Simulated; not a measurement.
# Hf3SiMo: one candidate of a structure search, part 3 of 3

Where does this trial cell of Hf3SiMo go when cell and atoms are let free?

DFT PBE, scalar-relativistic, plane waves, PAW.

### 4 Spin check on a coarse mesh

File input.yaml:

```yaml
crystal:
  lattice:
    - [4.8221050124, 0.0, 0.0]
    - [0.0, 4.8221050124, 0.0]
    - [0.0, 0.0, 4.8221050124]
  atoms:
    - { symbol: Hf, position: [0.5, 0.0, 0.0] }
    - { symbol: Hf, position: [0.0, 0.5, 0.0] }
    - { symbol: Hf, position: [0.0, 0.0, 0.5] }
    - { symbol: Si, position: [0.0, 0.0, 0.0] }
    - { symbol: Mo, position: [0.5, 0.5, 0.5], spin: 1.0 }
basis:
  ecutwfc: 420
kpoints:
  mp_grid: { grid: [4, 4, 4] }
hamiltonian:
  xc: pbe
scf:
  occupations: { method: gaussian, width: 0.1 }
  lower_state_search: "off"
output:
  forces: true
  stress: true
  eigenvalues: true
  populations: true
magnetization:
  spin_polarized: true
```

Started as:

```
$ dft run input.yaml --threads 1 --pin off --max-ram 2560MiB --backend cpu --events-out ev --progress --plain --runs-dir out
```

What it wrote (excerpt; [...] marks lines left out):

```text
[...]
SCF converged after 19 iterations
Magnetization: 0.0000 μB (48.0000 up, 48.0000 down)
Absolute magnetization: 0.0000 μB (∫|ρ↑−ρ↓|, with the PAW one-centre terms)
Spin contamination: 0.0000 ħ² per cell (⟨S²⟩ above its minimum at these occupations)
[...]
       -0.000000       0.087857       0.000000
        0.000000       0.000000       0.087857
  P = ⅓ Tr σ = 0.0879 GPa (0.879 kbar)
--- Band table (eV; the first three rows and the last of 20) ---
[...]
--- Löwdin populations: 5 sites ---
  site symbol       q [e]    m [muB]
     0     Hf     25.7436     0.0000
     1     Hf     25.7436     0.0000
     2     Hf     25.7436     0.0000
     3     Si      4.3257    -0.0000
     4     Mo     13.9708    -0.0000
  spilling = 0.004923 (of n_electrons = 96.000000)
```

Wall time 17 s (1 thread of Arm Neoverse V2, shared host); peak memory 0.45 GiB.

Site by site:

| atom | Löwdin electrons |
| --- | --- |
| Hf1 | 25.74 |
| Hf2 | 25.74 |
| Hf3 | 25.74 |
| Si4 | 4.33 |
| Mo5 | 13.97 |

The Löwdin counts miss 0.47 of the 96 electrons, which the atomic orbitals do not span, so they are no charges.

The same cell is solved with trial moments on Mo. The largest site moment that stays is 0.00 μB and the cell's total 0.00 μB. The workflow keeps spin only above 0.25 μB on a site, so the next run goes without spin.

### 5 Relaxation on the finer mesh

The end of the coarse run is made exact in the group found at a tolerance of 0.06 Å and reduced to its primitive cell.

File input.yaml:

```yaml
crystal:
  lattice:
    - [4.8221050124, 0.0, 0.0]
    - [0.0, 4.8221050124, 0.0]
    - [0.0, 0.0, 4.8221050124]
  atoms:
    - { symbol: Hf, position: [0.5, 0.0, 0.0] }
    - { symbol: Hf, position: [0.0, 0.5, 0.0] }
    - { symbol: Hf, position: [0.0, 0.0, 0.5] }
    - { symbol: Si, position: [0.0, 0.0, 0.0] }
    - { symbol: Mo, position: [0.5, 0.5, 0.5] }
basis:
  ecutwfc: 420
kpoints:
  mp_grid: { grid: [8, 8, 8] }
hamiltonian:
  xc: pbe
scf:
  occupations: { method: gaussian, width: 0.1 }
output:
  forces: true
  stress: true
  eigenvalues: true
  write_density: true
  write_potential: true
  elf: true
  volumetric_format: npy
relax:
  adjacent_minimum: "off"
  f_tol: 0.01
  max_steps: 80
  cell: { stress_tol: 0.05 }
```

Started as:

```
$ dft run input.yaml --threads 1 --pin off --max-ram 2560MiB --backend cpu --events-out ev --progress --plain --runs-dir out
```

What it wrote (excerpt; [...] marks lines left out):

```text
Warning: RAYON_NUM_THREADS=1 ignored (pool sized by the plan → 1); use --threads N
[...]
Pseudopotentials: kind: paw
Pseudopotential: Hf, paw, valence charge 26, recommended cutoff 420 eV (normal), Hf.paw
Pseudopotential: Si, paw, valence charge 4, recommended cutoff 420 eV (normal), Si.paw
Pseudopotential: Mo, paw, valence charge 14, recommended cutoff 420 eV (normal), Mo.paw
Functional definition: PBE
[...]
Crystal: 5 atoms, lattice volume = 112.127 Å³
[...]
  F+E_penalty+E_count = -52752.64294715 eV   max|allowed force component| = 4.007e-29 eV/Å   (the final SCF, on the basis selected at the relaxed cell)
  cell:  # Å, volume = 112.1269 Å³
    - [4.8221050124, 0.0, 0.0]
    - [0.0, 4.8221050124, 0.0]
    - [0.0, 0.0, 4.8221050124]
  atoms:
    - { symbol: Hf, position: [0.5, 0.0, 0.0] }
    - { symbol: Hf, position: [0.0, 0.5, 0.0] }
    - { symbol: Hf, position: [0.0, 0.0, 0.5] }
    - { symbol: Si, position: [0.0, 0.0, 0.0] }
    - { symbol: Mo, position: [0.5, 0.5, 0.5] }
```

It took 33 s on 1 thread of Arm Neoverse V2, shared host; peak memory 0.5 GiB.

Relaxation path:

```
step  E - E(step 1) (eV/cell)  largest force component (eV/Å)  pressure (GPa)  volume (Å³)
   1                   0.0000                          0.0000            0.01       112.13
   2                   0.0000                          0.0000            0.01       112.13
```

Step 1 is the start. Step 2 repeats the geometry before it on a plane-wave basis chosen anew for that cell, so its energy need not be comparable with the rows above.

|  | before | after | change |
| --- | --- | --- | --- |
| a (Å) | 4.822 | 4.822 | 0.0 % |
| b (Å) | 4.822 | 4.822 | 0.0 % |
| c (Å) | 4.822 | 4.822 | 0.0 % |
| volume (Å³/atom) | 22.43 | 22.43 | 0.0 % |
| shortest distance (Å) | 2.411 | 2.411 | 0.0 % |
| space group (0.01 Å) | Pm-3m | Pm-3m | same |

Forces and stress were held to the start's 48 operations: a distortion of lower symmetry was not tested.

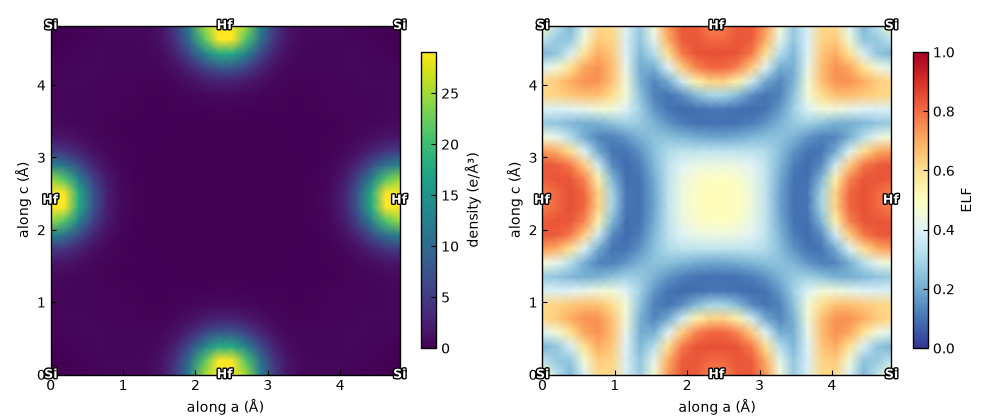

Density (left) and ELF (right) in a lattice plane of the grid's cell (edges 4.82 and 4.82 Å, at 0.000 of the third edge), which holds Hf and Si. Only atoms in the plane are labelled; the density scale stops at 29.05 e/Å³. Both are smooth fields of the valence electrons: close to the nuclei they are not physical.

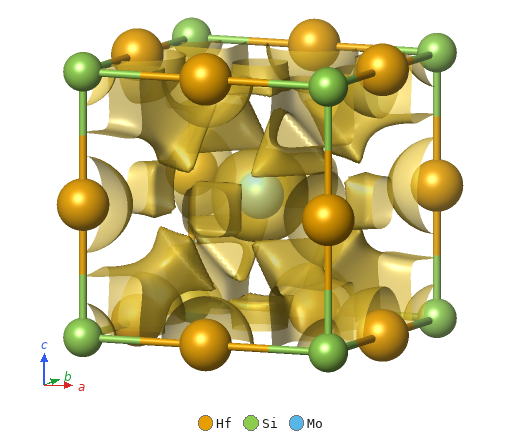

Surface of ELF = 0.45, drawn in one cell.

Outside the cores ELF peaks at 0.79 beside Si, off the lines to its neighbours, 1.0 Å from Si; 0.51 between the atoms, 2.3 Å from Hf.

### 6 Outcome

The summary covers parts 1 to 3. Changes of volume or cell count from the first structure of part 1.

| quantity | value |
| --- | --- |
| symmetry at the end (tolerance 0.05 Å) | space group Pm-3m (No. 221) |
| conventional cell | a = 4.822 Å, b = 4.822 Å, c = 4.822 Å, α = 90.00°, β = 90.00°, γ = 90.00° |
| volume | 22.43 Å³/atom |
| energy over the elements | +0.66 eV/atom |
| gap on the mesh | none (metal) |

The space group Pm-3m (No. 221) is kept, and the volume per atom grows by 42.8 % from the first guess. The formation energy is positive, so the separate elements lie lower. No finished test with a distortion of lower symmetry is shown, so the end may be a saddle point. The runs treat Hf without spin-orbit coupling. Other magnetic orders were not searched.
